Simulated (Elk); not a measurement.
## BeSe (F-43m): refractive index against wavelength

The refractive index of BeSe (F-43m) below the direct gap (4.70 eV on the mesh) is read from one computed spectrum, n = √(Re ε).

Symmetry: F-43m, No. 216, cubic system. Conventional cell: a = 5.070 Å, b = 5.070 Å, c = 5.070 Å, α = 90.00°, β = 90.00°, γ = 90.00°. Se on site c has 4 Be at 2.20 Å as nearest neighbours. Around Be on site a lie 4 Se at 2.20 Å.

Method: Elk 11.2.3 (patched build), PBE, independent particles, k-mesh 12×12×12, Lorentzian half width 0.15 eV.

Launch of the response step: `OMP_NUM_THREADS=4 elk`. The run took 23 s, its band step included, on 4 threads of Arm Neoverse V1, on a shared host.

```
wavelength (nm)  photon energy E (eV)       n
           1064                 1.165  2.5818
            850                 1.459  2.6017
            700                 1.771  2.6288
            633                 1.959  2.6483
            532                 2.331  2.6954
            450                 2.755       ?
            405                 3.061  2.8298
```

In the single-oscillator model n² − 1 = E₀E_d/(E₀² − E²), so 1/(n² − 1) = E₀/E_d − E²/(E₀E_d) is linear in E².

Working, on the rows shown:

| x = E² (eV²) | y = 1/(n² − 1) |
| --- | --- |
| 1.35784 | 0.176501 |
| 2.12762 | 0.173345 |
| 3.13716 | 0.169188 |
| 3.83641 | 0.166293 |
| 5.43137 | 0.159612 |
| 9.37179 | 0.142699 |

Means: x̄ = 4.2104, ȳ = 0.16461. Σ(x − x̄)(y − ȳ) = -0.1768, Σ(x − x̄)² = 41.9. Slope = -0.1768 / 41.9 = -0.004221; intercept = ȳ − slope · x̄ = 0.18238. Turned back into n, the line misses the rows shown by at most 0.0012.

**Question.** What does the fit predict for the withheld row, and how well does it do?

**Answer.** At x = 7.5912 the line gives y = 0.15034, that is 2.7662. The run gave 2.7654, so the interpolation is off by 0.00078, 0.3 % of the range in the table.

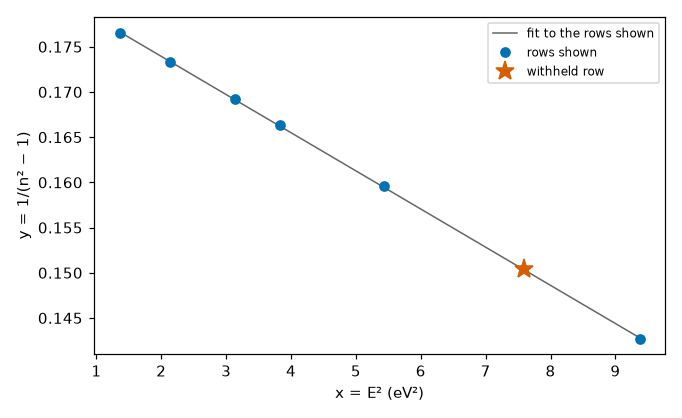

Refitted with all rows, the slope is -0.004216 and the intercept 0.18237. These give E₀ = √(intercept/−slope) = 6.58 eV and E_d = E₀/intercept = 36.1 eV; E₀ is 1.4 times the direct gap. The electronic limit at long wavelengths, without lattice vibrations, is n = √(1 + 1/intercept) = 2.546. The cell comes from an older database entry, whose edges can be off by a per cent or so. Excitons are left out and so are local fields; PBE gaps are as a rule too small. The values come from a sum over the points of one k-mesh and carry its error, which grows as the direct gap shrinks. Spin-orbit coupling is left out.

[Logs are printed without paths, hosts, clocks, repeated set-up lines and the standing remarks that a program may print on its own settings, such as how far it seeks lower states.]
